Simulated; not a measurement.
# Lattice dynamics of BN (F-43m), part 2 of 2

The cell of BN (F-43m) is at rest. What are its phonons? After the zone centre comes a 4×4×4 q mesh on a 12×12×12 k mesh.

DFT LDA, scalar-relativistic, plane waves, PAW.

So far. Step 2 (Modes at Γ): Before it was imposed, the acoustic sum rule was missed by 5.5e-5 eV/Å² and the charge sum rule by 1.7e-6 e. Small misses are needed for a sound result but don't prove that mesh and cutoff are converged. The lowest optical mode is real, 1068 cm⁻¹.

**3. Phonons on a q mesh**

Stability and thermal properties need the whole zone. Linear response on a 4×4×4 q mesh gives force constants as far as a supercell of that size would, and the tensors from the zone-centre run are typed in so that the long-range dipole term is interpolated apart.

Input file input.yaml:

```yaml
crystal:
  lattice:
    - [0.0, 1.7902743999, 1.7902743999]
    - [1.7902743999, 0.0, 1.7902743999]
    - [1.7902743999, 1.7902743999, 0.0]
  atoms:
    - { symbol: B, position: [0.0, 0.0, 0.0] }
    - { symbol: "N", position: [0.75, 0.75, 0.75] }
kpoints:
  mp_grid: { grid: [12, 12, 12] }
hamiltonian:
  xc: lda
scf:
  occupations: { method: fixed }
output:
  eigenvalues: true
phonons:
  method: dfpt
  qmesh: [4, 4, 4]
  temperatures: { t_max: 1000, t_step: 50 }
  qpath:
    path:
      - [[0.0, 0.0, 0.0], [-0.5, -0.5, 0.0], [-0.375, -0.375, 0.25]]
      - [[-0.375, 0.0, 0.375], [0.0, 0.0, 0.0], [0.0, 0.0, 0.5], [-0.5, -0.25, 0.25], [-0.5, -0.5, 0.0]]
    npoints: 10
  non_analytic_term:
    high_frequency_dielectric_tensor: [[4.5656, 0.0, 0.0], [0.0, 4.5656, 0.0], [0.0, 0.0, 4.5656]]
    born_effective_charges:
      - { species: B, tensor: [[1.8781, 0.0, 0.0], [0.0, 1.8781, 0.0], [0.0, 0.0, 1.8781]] }
      - { species: "N", tensor: [[-1.8781, 0.0, 0.0], [0.0, -1.8781, 0.0], [0.0, 0.0, -1.8781]] }
    source: "zone-centre run at this cell"
```

Command:

```bash
$ dft run input.yaml --threads 4 --pin off --max-ram 7168MiB --backend cpu --events-out ev --progress --plain --runs-dir out
```

Numbers of over 12 decimals in the logs are rounded to 6 here.

The program printed:

```text
Warning: phonons: the dynamical matrix that this run interpolates holds no multipole term above the dipole-dipole one, and a site of this crystal is no centre of inversion, so its interpolated transverse optical and acoustic branches and sound speeds can stay off near Gamma, and the density of states and the thermodynamics with them. What a run solves at a wave vector of phonons.qpoints, Gamma apart, where the deck admits one, is free of this, and under fd what a larger phonons.supercell samples
[...]
Crystal: 2 atoms, lattice volume = 11.476 Å³
Basis set: ecut = 420 eV, 229 PW (Γ), exchange–correlation on 36×36×36 points (8 copies of the dense FFT grid, shifted against one another)
Bands: 8, of which v1, the nominal top of the filled ones, is band 4 counted from 1 (3 counted from 0)
Symmetry: 24 space group operations
k-points: 72 of 1728 (time reversal used)
[...]
SCF iter   1: F=—  HF=-526.470276 eV  |F-HF|=—  |Δ(HF+E_count)|=         —  Δρ=7.92e-3  dr2=5.28e-3  ethr=1.77e-3  ⟨swp⟩=3.8  Hψ=3289  notcnv=0  defer=110
[...]
SCF iter   7: F=-526.468608 eV  HF=-526.468608 eV  |F-HF|=4.55e-13  |Δ(HF+E_count)|=  8.19e-12  Δρ=1.39e-7  dr2=8.05e-13  ethr=1.00e-12  ⟨swp⟩=5.3  Hψ=2138  notcnv=0
SCF 1 converged in 7 iterations: F = -526.468608 eV  dr2 = 8.05e-13
[...]
NSCF: frozen V_eff on 72 k-points
[...]
DFPT response loops at q = (0, 0, 0) (fractional): preconditioner auto → none (the input reference at scf.mixing.eps_inf says where Resta's filter doesn't serve); β = 0.50; Broyden in place of MSR1
[...]
SCF converged after 7 iterations
Free energy (F): -526.468608 eV
[...]
Internal energy: -526.468608 eV  (E = F + TS)
E sigma→0 (E₀):  -526.468608 eV
Fermi energy:    11.392860 eV
[...]
--- Band table (eV; the first three rows and the last of 72) ---
[...]
--- Phonons (Γ-DFPT): 2 representative perturbations + reference (Σ response iterations 6) ---
  ASR residual: 5.383e-5 → 0.000e0 eV/Å²; symmetrization residual: 5.236e-7 eV/Å²
  ASR residual per site (eV/Å²): 5.38e-5 1.78e-6
  Γ frequencies (cm⁻¹): 0.00 0.00 0.00 1067.97 1067.97 1067.97
--- Phonons (arbitrary-q DFPT): 8 irreducible q on the 4×4×4 mesh ---
  q = [0.0000, 0.0000, 0.0000] (star 1, of the zone-centre solve; hermiticity 4.09e-8, symmetrization 3.65e-15): -0.00 -0.00 0.00 1067.97 1067.97 1067.97
  q = [0.0000, 0.0000, 0.2500] (star 8, 2 solved perturbations on 936 of 1728 k-point pairs; hermiticity 2.23e-8, symmetrization 6.52e-15): 354.57 354.57 638.52 1037.05 1037.05 1260.56
[...]
q = [0.0000, 0.2500, 0.2500] (star 6, 4 solved perturbations in 1608 linear systems a pass and spin channel, the states on 510 of 1728 k-point pairs; hermiticity 1.39e-8, symmetrization 4.57e-15): 478.42 478.42 656.98 1017.02 1017.02 1272.73
[...]
sum rule: each row above includes the acoustic sum rule's correction from the zone centre's row sums; it moved no ω² by more than (1.16 cm⁻¹)²
  mesh force constants: q→R imaginary residual 2.03e-18; ASR residual 5.383e-5 → 0.000e0 eV/Å²; symmetrization residual 7.105e-15 eV/Å²
  interpolated dispersion: 63 rows × 6 modes
  density of states and harmonic sums: on the 32×32×32 q-mesh, interpolated from the force constants of a 4×4×4 supercell (with the dipole–dipole term of supplied tensors)
  largest difference from the sums on the solved wave vectors: F 5.26e-3 eV, S 9.41e-6 and C_V 3.94e-6 eV/K
  zero-point energy: 0.321531 eV/cell   skipped modes (ω ≤ 0): 3   left out of the sums: 1.53e-5 of the cell's modes: C_V's classical limit lies that fraction below 3 k_B per atom; for a crystal, a wire or a layer, F and S can be off by more, and a phonons.interpolated_qmesh denser along its periods is the remedy for the sampling
```

Wall time 24 s (4 threads of Arm Neoverse V2, shared host); peak memory 0.69 GiB; 89 s of CPU time.

Numbers from this step:

```
sum-rule residual before enforcement                    : 5.38e-5 eV/Å²
lowest frequency on the path                            : 0 cm⁻¹
highest frequency on the path or at a solved wavevector : 1298 cm⁻¹
mean frequency                                          : 864.5 cm⁻¹
Debye temperature (second moment)                       : 1666 K
logarithmic mean frequency                              : 823.3 cm⁻¹
lowest mode on the q mesh (acoustic modes at Γ apart)   : 354.6 cm⁻¹
zero-point energy per atom                              : 160.8 meV
heat capacity at 300 K                                  : 7.869 J/(mol atoms K)
vibrational entropy at 300 K                            : 3.292 J/(mol atoms K)
```

Frequencies (cm⁻¹) solved at each irreducible wavevector; negative means imaginary. Frequencies by wavevector, by row:

```tsv
q in reciprocal lattice units	star	mode 1	mode 2	mode 3	mode 4	mode 5	mode 6
0 0 0	1	0	0	0	1068	1068	1068
0 0 0.25	8	354.6	354.6	638.5	1037	1037	1261
0 0 -0.5	4	487.5	487.5	987	1010	1010	1148
0 0.25 0.25	6	478.4	478.4	657	1017	1017	1273
0 0.25 -0.5	24	608.2	727.8	894.2	971.9	1012	1140
0 0.25 -0.25	12	533.4	699.5	795.5	987.1	1046	1156
0 -0.5 -0.5	3	704.4	704.4	931.7	931.7	1025	1167
0.25 -0.5 -0.25	6	792.7	815.4	887.5	990.4	995	1025
```

Interpolated from a 4×4×4 q mesh, with the LO-TO term (at Γ the limit along the path; where Γ stands inside the path, tables give the limit on arrival). The phonon branches at the labelled points (cm⁻¹):

```tsv
point	branch 1	branch 2	branch 3	branch 4	branch 5	branch 6
Γ	0	0	0	1068	1068	1298
X	704	704	932	932	1025	1167
U	666	873	894	944	988	1099
jump to K	666	873	894	944	988	1099
Γ	0	0	0	1068	1068	1298
L	488	488	987	1010	1010	1148
W	793	815	888	990	995	1025
X	704	704	932	932	1025	1167
```

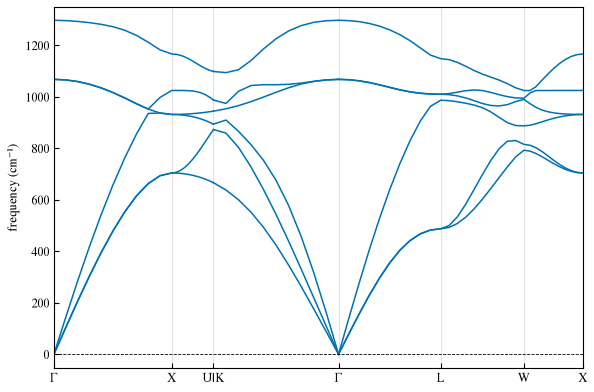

Phonon branches along the path.

The phonon density of states has structure finer than the step of the table below, so its rows give means over 50 cm⁻¹, whole bins alone (the curve runs from 5 to 1295 cm⁻¹). Peaks (cm⁻¹: height): 905.0: 0.00968, 1025.0: 0.0310, 1095.0: 0.00755.

Tetrahedra on a 32×32×32 mesh, mean over bins of 10 cm-1. Interpolated from a 4×4×4 q mesh. Table of phonon density of states by wavenumber; means over each step:

```tsv
wavenumber (cm⁻¹)	phonon density of states (1/cm⁻¹/cell)
50	1.8e-5
100	8.3e-5
150	1.9e-4
200	3.4e-4
250	5.6e-4
300	8.5e-4
350	0.00126
400	0.00183
450	0.00281
500	0.00475
550	0.00536
600	0.00577
650	0.00624
700	0.00628
750	0.00475
800	0.00443
850	0.00400
900	0.00711
950	0.0116
1000	0.0207
1050	0.0122
1100	0.00554
1150	0.00500
1200	0.00396
1250	0.00340
```

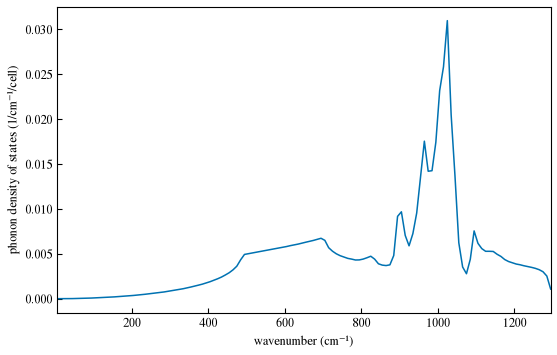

Phonon density of states against wavenumber.

The partial phonon density of states has structure finer than the step of the table below, so its rows give means over 100 cm⁻¹, whole bins alone (the curve runs from -10 to 1345 cm⁻¹). Peaks (cm⁻¹: height): B 1021.4: 0.0149, 1106.7: 0.00404; N 902.1: 0.00595, 1021.4: 0.0116.

Phonopy on the run's constants, 21x21x21 mesh, Gaussian sigma 9.7 cm-1. Interpolated from a 4×4×4 q mesh. Table of partial phonon density of states by wavenumber; means over each step; values in 1/cm⁻¹/cell:

```tsv
wavenumber (cm⁻¹)	B	N
100	4.2e-5	5.6e-5
200	1.6e-4	2.1e-4
300	3.8e-4	4.9e-4
400	8.2e-4	0.00106
500	0.00195	0.00252
600	0.00255	0.00322
700	0.00267	0.00329
800	0.00182	0.00257
900	0.00246	0.00423
1000	0.0102	0.00833
1100	0.00354	0.00206
1200	0.00262	0.00143
```

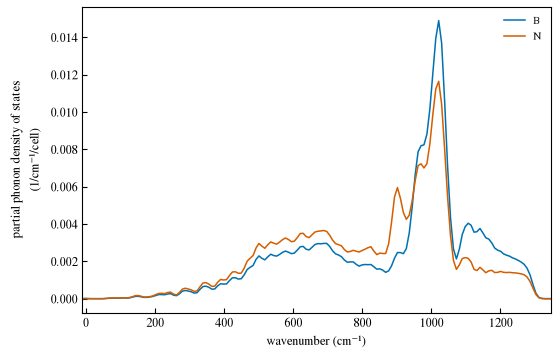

Partial phonon density of states, plotted against wavenumber.

Second derivatives of the energy by pair, one row for each kind of neighbour of each atom listed. Each entry sums the pair over the periodic images of the supercell that the q mesh stands for, and in a polar crystal it holds the long-range dipole part too. Force constants by pair, by row:

```tsv
atom	neighbour	distance (Å)	third of the trace (eV/Å²)	along the pair's line (eV/Å²)
B1	itself	0	34	–
B1	N	1.55	-7.051	-10.33
B1	B	2.532	-0.3845	-3.391
B1	N	2.969	-0.0252	0.6199
B1	B	3.581	-0.0671	-0.4942
B1	N	3.902	0.0885	0.6383
B1	B	4.385	-0.1075	-0.375
B1	N	4.651	0.0483	0.1876
B1	N	4.651	0.014	0.1611
N2	itself	0	38.66	–
N2	B	1.55	-7.051	-10.33
N2	N	2.532	-0.8531	-3.906
N2	B	2.969	-0.0252	0.6199
N2	N	3.581	0.0091	-0.2215
N2	B	3.902	0.0885	0.6383
N2	N	4.385	-0.0407	-0.2263
N2	B	4.651	0.0483	0.1876
N2	B	4.651	0.014	0.1611
```

Harmonic thermodynamic functions per atom, from the density of states. Interpolated from a 4×4×4 q mesh. Thermodynamic functions, by row:

```tsv
T (K)	F_vib (meV/atom)	S (J/mol-atom/K)	C_V (J/mol-atom/K)
0	160.8	0	0
50	160.8	0.012	0.039
100	160.7	0.117	0.395
200	160.2	1.11	3.277
300	158	3.292	7.869
400	153.2	6.154	12.07
500	145.2	9.208	15.24
600	134.1	12.2	17.51
700	120	15.03	19.12
800	103	17.66	20.29
900	83.43	20.1	21.16
1000	61.4	22.37	21.81
```

Harmonic mean-square displacement, third of the trace. Interpolated from a 4×4×4 q mesh. Mean square displacements, by row:

```tsv
T (K)	B1 U_eq (Å²)	N2 U_eq (Å²)
0	0.00195	0.00162
100	0.00197	0.00164
300	0.00224	0.0019
600	0.0031	0.00271
```

Symmetry leaves 8 wavevectors to solve. The lowest mode among them, the acoustic zeros apart, lies at q = (0, 0, 0.25) and is real, 355 cm⁻¹.

**4. The same by displaced supercells**

Finite displacements in a 2×2×2 supercell give force constants from forces alone. They are exact at the wavevectors that the supercell holds, where they check the linear-response result.

input.yaml, as its differences from that of step 3:

```diff
@@ -17,4 +17,4 @@
 phonons:
-  method: dfpt
-  qmesh: [4, 4, 4]
+  method: fd
+  supercell: [2, 2, 2]
   temperatures: { t_max: 1000, t_step: 50 }
```

The program printed:

```text
[...]
Crystal: 16 atoms, lattice volume = 91.808 Å³
Basis set: ecut = 420 eV, 1807 PW (Γ)
Bands: 48, of which v1, the nominal top of the filled ones, is band 32 counted from 1 (31 counted from 0)
Symmetry: 192 space group operations
k-points: 16 of 216 (time reversal used)
[...]
SCF iter   1: F=—  HF=-4211.748862 eV  |F-HF|=—  |Δ(HF+E_count)|=         —  Δρ=1.37e-7  dr2=5.80e-12  ethr=1.00e-12  ⟨swp⟩=3.0  Hψ=1912  notcnv=0
[...]
SCF iter   2: F=-4211.748862 eV  HF=-4211.748862 eV  |F-HF|=0.00e0  |Δ(HF+E_count)|=  2.73e-12  Δρ=6.77e-8  dr2=1.10e-12  ethr=1.00e-12  ⟨swp⟩=3.0  Hψ=1754  notcnv=0
SCF 1 converged in 2 iterations: F = -4211.748862 eV  dr2 = 1.10e-12
[...]
Symmetry: 6 space group operations
k-points: 32 of 216 (time reversal used)
iter 1 solved again at ethr=3.48e-8 eV; its pass at ethr=3.10e-3 eV (dr2=2.23e-5 eV) is discarded
[...]
SCF iter   7: F=-4211.748755 eV  HF=-4211.748755 eV  |F-HF|=9.09e-13  |Δ(HF+E_count)|=  1.64e-11  Δρ=4.46e-8  dr2=1.45e-12  ethr=1.00e-12  ⟨swp⟩=5.8  Hψ=5696  notcnv=0
SCF 2 converged in 7 iterations: F = -4211.748755 eV  dr2 = 1.45e-12
[...]
SCF iter   4: F=-4211.748754 eV  HF=-4211.748754 eV  |F-HF|=2.73e-12  |Δ(HF+E_count)|=  3.64e-12  Δρ=3.77e-8  dr2=6.61e-13  ethr=1.00e-12  ⟨swp⟩=5.2  Hψ=5534  notcnv=0
SCF 3 converged in 4 iterations: F = -4211.748754 eV  dr2 = 6.61e-13
[...]
SCF iter   7: F=-4211.748745 eV  HF=-4211.748745 eV  |F-HF|=9.09e-13  |Δ(HF+E_count)|=  1.82e-12  Δρ=2.27e-8  dr2=3.58e-13  ethr=1.00e-12  ⟨swp⟩=5.0  Hψ=5192  notcnv=0
SCF 4 converged in 7 iterations: F = -4211.748745 eV  dr2 = 3.58e-13
[...]
SCF iter   4: F=-4211.748746 eV  HF=-4211.748746 eV  |F-HF|=9.09e-13  |Δ(HF+E_count)|=  7.28e-12  Δρ=2.56e-8  dr2=4.96e-13  ethr=1.00e-12  ⟨swp⟩=5.0  Hψ=5477  notcnv=0
SCF 5 converged in 4 iterations: F = -4211.748746 eV  dr2 = 4.96e-13
[...]
SCF converged after 2 iterations
Free energy (F): -4211.748862 eV
[...]
Internal energy: -4211.748862 eV  (E = F + TS)
E sigma→0 (E₀):  -4211.748862 eV
Fermi energy:    11.392860 eV
[...]
--- Band table (eV; the first three rows and the last of 16) ---
  k-point 0: bands = [... 28 lower, 9.3867, 11.3929, 11.3929, 11.3929, 15.7844, 15.7844, 15.7844, 20.2226, ... 12 higher]
  k-point 1: bands = [... 28 lower, 9.4867, 10.4690, 11.2029, 11.2029, 16.3609, 16.3609, 16.3609, 20.4874, ... 12 higher]
  k-point 2: bands = [... 28 lower, 9.7768, 9.7768, 10.7474, 10.7474, 17.5998, 17.5998, 17.5998, 20.2802, ... 12 higher]
  k-point 15: bands = [... 28 lower, 8.9950, 8.9950, 9.4846, 9.4846, 19.0540, 19.0540, 20.6875, 20.6875, ... 12 higher]
--- Phonons: 4 displaced members + reference (amplitude 0.0025 Å, Σ member SCF iterations 22) ---
  symmetry images taken by strict's conditions (phonons.symmetry_images: auto; settled by the asymmetry read); asymmetry of the core-correction force 8.1e-8 eV/Å at the most on a site, 1.2e-6 eV/Å summed over every site of the supercell
  ASR residual: 7.618e-5 → 0.000e0 eV/Å²; symmetrization residual: 2.497e-5 eV/Å²
  largest component of a force at the reference: 2.2e-16 eV/Å
  ASR residual per site (eV/Å²): 7.62e-5 1.54e-5
  Γ frequencies (cm⁻¹): 0.00 0.00 0.00 1067.98 1067.98 1067.98
[...]
```

Run time: 9.9 s. Hardware: 4 threads; peak memory 0.45 GiB.

Numbers from this step:

```
atoms in the supercell               : 16
sum-rule residual before enforcement : 7.62e-5 eV/Å²
```

Interpolated from a 2×2×2 supercell, rough between the solved points, with the LO-TO term (at Γ the limit along the path; where Γ stands inside the path, tables give the limit on arrival). The phonon branches at the labelled points (cm⁻¹):

```tsv
point	branch 1	branch 2	branch 3	branch 4	branch 5	branch 6
Γ	0	0	0	1068	1068	1298
X	704	704	932	932	1025	1167
U	649	853	918	957	990	1103
jump to K	649	853	918	957	990	1103
Γ	0	0	0	1068	1068	1298
L	488	488	987	1010	1010	1148
W	768	776	921	984	1011	1047
X	704	704	932	932	1025	1167
```

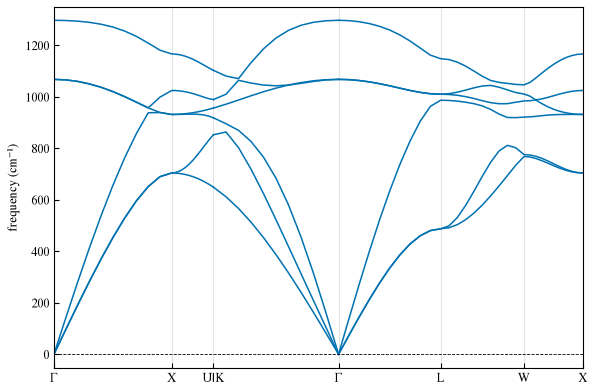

Phonon branches along the path.

The phonon density of states has structure finer than the step of the table below, so its rows give means over 50 cm⁻¹, whole bins alone (the curve runs from 5 to 1295 cm⁻¹). Peaks (cm⁻¹: height): 925.0: 0.0117, 975.0: 0.0186, 1035.0: 0.0297.

Tetrahedra on a 30×30×30 mesh, mean over bins of 10 cm-1. Interpolated from a 2×2×2 supercell, rough between the solved points. Phonon density of states against wavenumber; means over each step:

```tsv
wavenumber (cm⁻¹)	phonon density of states (1/cm⁻¹/cell)
50	2.3e-5
100	1.0e-4
150	2.4e-4
200	4.3e-4
250	7.0e-4
300	0.00106
350	0.00154
400	0.00221
450	0.00326
500	0.00517
550	0.00561
600	0.00577
650	0.00584
700	0.00544
750	0.00418
800	0.00418
850	0.00300
900	0.00547
950	0.0109
1000	0.0201
1050	0.0162
1100	0.00495
1150	0.00509
1200	0.00402
1250	0.00342
```

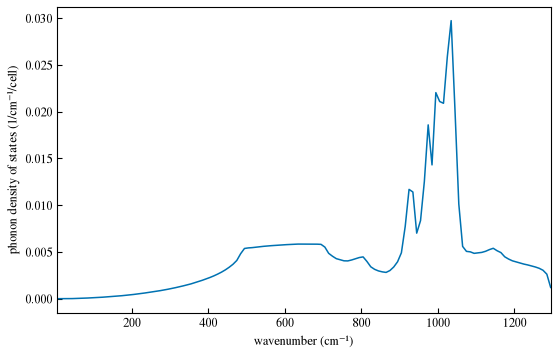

Phonon density of states against wavenumber.

At Γ the two methods differ by at most 0.0 cm⁻¹.

**5. Summary of results**

* space group (within 0.01 Å): F-43m
* volume per atom: 5.74 Å³
* gap on the k-mesh: 4.39 eV
* highest optical mode at the zone centre (no LO-TO term): 1068 cm⁻¹
* top of the zone-centre spectrum with the field: 1298 cm⁻¹
* lowest optical zone-centre mode: 1068 cm⁻¹
* mean high-frequency dielectric constant: 4.57
* mean static dielectric constant: 6.74
* largest Born charge (third of the trace): 1.88 e
* lowest mode on the q mesh (acoustic modes at Γ apart): 355 cm⁻¹
* highest frequency on the path or at a solved wavevector: 1298 cm⁻¹
* zero-point energy per atom: 161 meV
* heat capacity at 300 K: 7.87 J/(mol atoms K)
* vibrational entropy at 300 K: 3.29 J/(mol atoms K)
* Debye temperature (second moment): 1666 K
* imaginary modes on the 4×4×4 q mesh: none

**Reading.** The structure is a minimum as far as tested: no mode is imaginary at the 8 irreducible wavevectors of the 4×4×4 mesh, and the softest away from the acoustic zeros lies at 355 cm⁻¹. Without the field, the optical modes at Γ form one degenerate level at 1068 cm⁻¹. With the macroscopic field of the longitudinal modes the top of the zone-centre spectrum lies at 1298 cm⁻¹, against 1068 cm⁻¹ without it. Lattice motion raises the mean dielectric constant from 4.566 to 6.739. The strongest infrared line is at 1068 cm⁻¹. Finite displacements and linear response differ by 0.0 cm⁻¹ in the highest zone-centre mode. The program warns that the interpolation holds no quadrupole term, so branches close to Γ can be off in this crystal. These are harmonic frequencies at zero temperature: anharmonic shifts, linewidths and thermal expansion are left out.

Computed beside measured:

| quantity | measured | LDA, PAW |
| --- | --- | --- |
| Raman mode, TO phonon at Gamma (cm⁻¹) | 1056 | 1068 (+1.1 %) |

Measured values from arxiv:1812.11146 (2018).

Verdict: The Raman mode is off by +1.1 %: good agreement. The grades are ours: good and fair within 3 and 7 % for the Raman mode. Zero-point motion and thermal motion are not in the computed Raman mode.

[Logs are printed without paths, hosts, clocks, repeated set-up lines and the standing remarks that a program may print on its own settings, such as how far it seeks lower states.]

[Hosts, paths, dates, database ids (printed as entryN), source tags and the programs' standing remarks are cut or masked in the printed files.]
